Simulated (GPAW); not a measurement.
HfB₂

Input file:

```
from ase import Atoms
from ase.dft.bandgap import bandgap
from ase.io import write
from ase.units import Bohr, GPa
from gpaw import GPAW, PW
from gpaw.elf import elf_from_dft_calculation

atoms = Atoms(['Hf', 'B', 'B'],
              cell=[[3.14, 0.0, 0.0],
                    [-1.57, 2.7193197679, 0.0],
                    [0.0, 0.0, 3.48]],
              scaled_positions=[[0.0, 0.0, 0.0],
                                [0.6666666667, 0.3333333333, 0.5],
                                [0.3333333333, 0.6666666667, 0.5]],
              pbc=True)

calc = GPAW(mode=PW(800),
            xc='PBE',
            kpts={'size': (10, 10, 8), 'gamma': True},
            occupations={'name': 'methfessel-paxton', 'order': 0, 'width': 0.03},
            nbands=20,
            convergence={'density': 1e-05, 'energy': 1e-05},
            maxiter=150,
            txt='gpaw.txt')
atoms.calc = calc
energy = atoms.get_potential_energy()
forces = atoms.get_forces()
stress = atoms.get_stress()
calc.write('gs.gpw')
write('result.traj', atoms)
print(f'Energy: {energy:.6f} eV')
print('Forces (eV/A):')
print(forces.round(4))
print('Stress (GPa):', (stress / GPa).round(3))
print('Fermi level:', round(calc.get_fermi_level(), 4), 'eV')
print(f'Gap: {bandgap(calc)[0]:.4f} eV, direct: {bandgap(calc, direct=True)[0]:.4f} eV')

# fields on the real-space grid
write('density.cube', atoms, data=calc.get_pseudo_density() * Bohr**3)
write('potential.cube', atoms, data=calc.get_electrostatic_potential())
write('elf.cube', atoms, data=elf_from_dft_calculation(calc).data)
```

Command:

```sh
OMP_NUM_THREADS=1 python run.py
```

Below, planes, directions and counts refer to the conventional cell (a = 3.14 Å, b = 3.14 Å, c = 3.48 Å, α = 90.00°, β = 90.00°, γ = 120.00°).

Space group P6/mmm; computed pressure about 2 GPa in this cell.

These are results of GPAW Kohn-Sham DFT of a periodic cell, PBE, GPAW PAW data sets (gpaw-data 1.2.1) (GPAW), not measurements.

The density is the valence pseudo-density of a PAW calculation; it isn't the true density close to the nuclei.

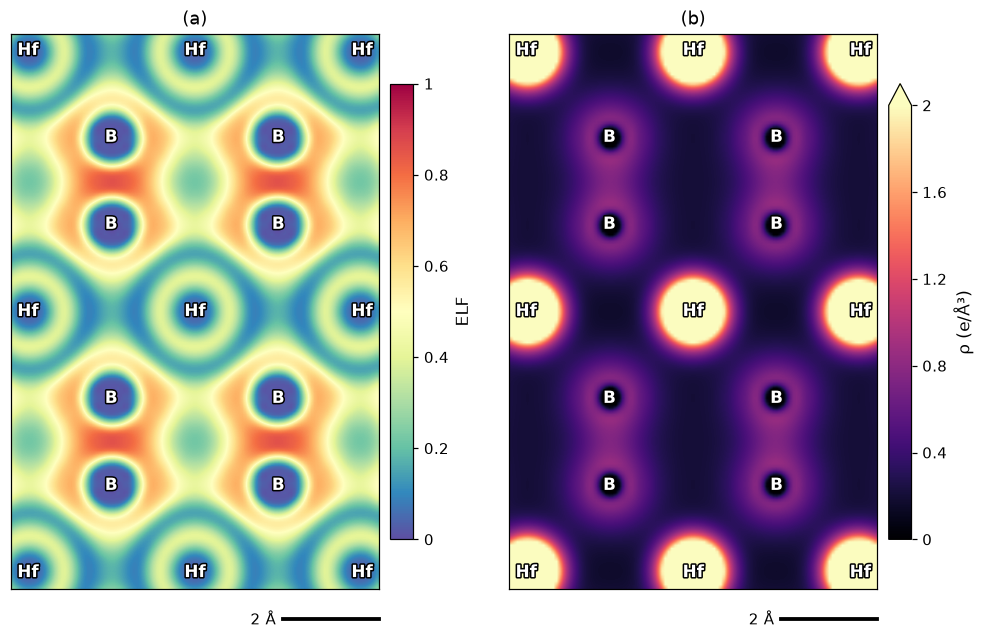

Figure 1. (a) electron localisation function; (b) valence electron density on the (110) plane of the conventional cell.

**Describe what can be read from this map.**

The section cuts through Hf and B sites. B–B (1.81 Å): the density is about 0.74 e/Å³ at the midpoint; the ELF peaks at about 0.85 between the atoms. Hf–B (2.51 Å): ρ at the midpoint is about 0.33 e/Å³; the ELF peaks at about 0.60 in the valence shell of B, 0.8 Å from its nucleus, and is about 0.15 at the midpoint; no shared electron pair shows on this line. Between the atoms the lowest density in this plane is 0.16 e/Å³.

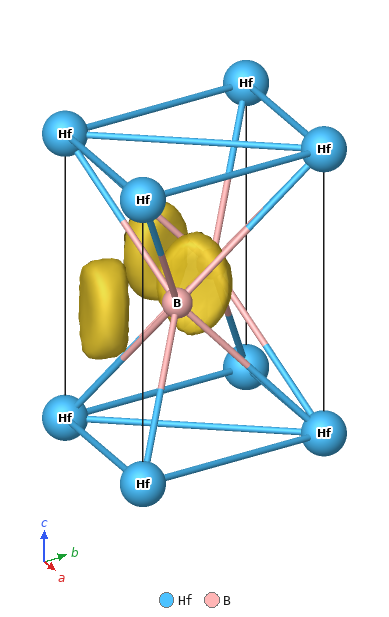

Figure 2. Isosurface of the ELF at 0.75 (yellow), seen slightly off an axis. Core shells and regions of very low density are left out. Sticks mark near contacts.

**Where are the electrons localised?**

The surface consists of three regions between bonded B–B atoms (shared pairs), counted in one cell of 3 atoms. Regions shared between cells count once.

Time and hardware: the PBE single point behind this (3 atoms in its input) took 31 s on one thread of Arm Neoverse V2. The host was shared with other jobs, which can slow a run.
